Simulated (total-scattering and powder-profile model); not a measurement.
# Ripples and resolution in the pair distribution function of Rb₃Bi

Rb₃Bi in the cubic space group Fm3̄m, a = 9.017 Å (computed by DFT). G(r) was computed from the structure for X-rays, with the data cut at Q = 8, 12 and 25 Å⁻¹.

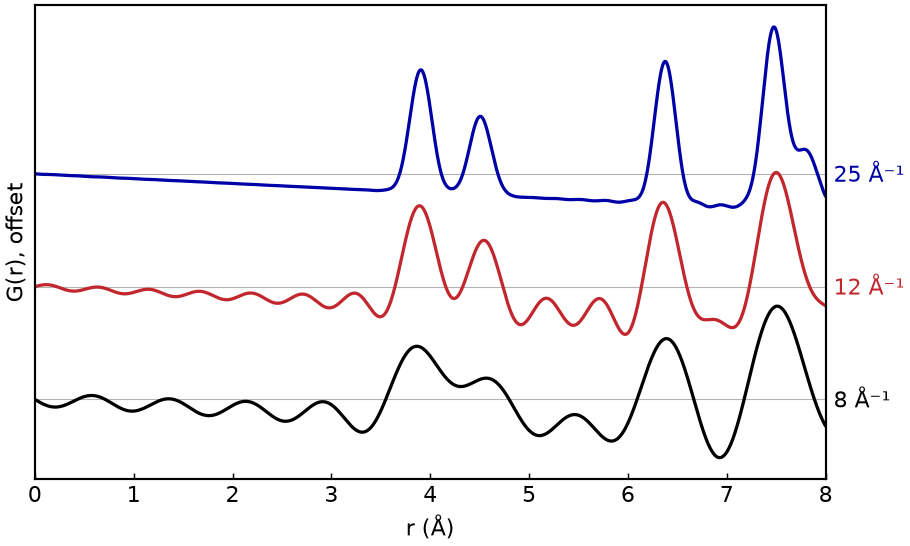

Two distances can be told apart only if they differ by about π/Q_max, which is 0.39 Å at 8 Å⁻¹ and 0.13 Å at 25 Å⁻¹. Thermal motion sets another limit: the pairs at the first distance alone give a peak about 0.25 Å wide, however far the data go. The cut also leaves ripples around every peak, with a period of about 2π/Q_max, 0.79 Å in the lowest curve. They are no distances, though they look like small peaks. The run says nothing on whether this crystal structure is the stable one.
